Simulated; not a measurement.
# GdSnAu: which moments are parallel?

GdSnAu, hexagonal, space group P6₃mc (No. 186). Collinear spins, PBEsol. Red arrows stand for moments up, blue ones for moments down; the arrows' direction in space is only a way to draw them. Other atoms are drawn small. Thin lines mark a cell that repeats in the calculation.

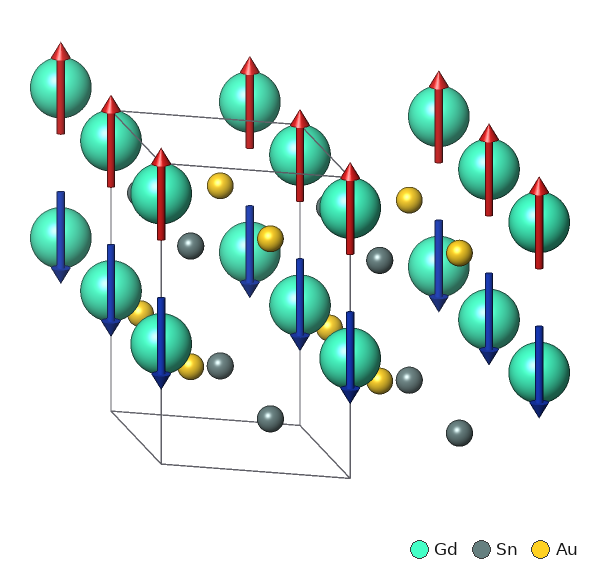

The Gd atoms carry 6.90 μB each, as the program attributes them to the atoms. Counted once each, as many moments point up as down, so the order is antiferromagnetic; the picture shows some atoms more than once. Seen from any one Gd atom, both Gd at 3.76 Å are antiparallel; all six Gd at 4.70 Å are parallel; all twelve Gd at 6.02 Å are antiparallel. One run doesn't tell whether another order has a lower energy.

Cost of the run (SCF, PBEsol, spin-polarised, GdSnAu, 6 atoms, k-mesh 12×12×6, cutoff 420 eV): 2.9 min of wall time on 4 threads of Arm Neoverse V2, shared host.
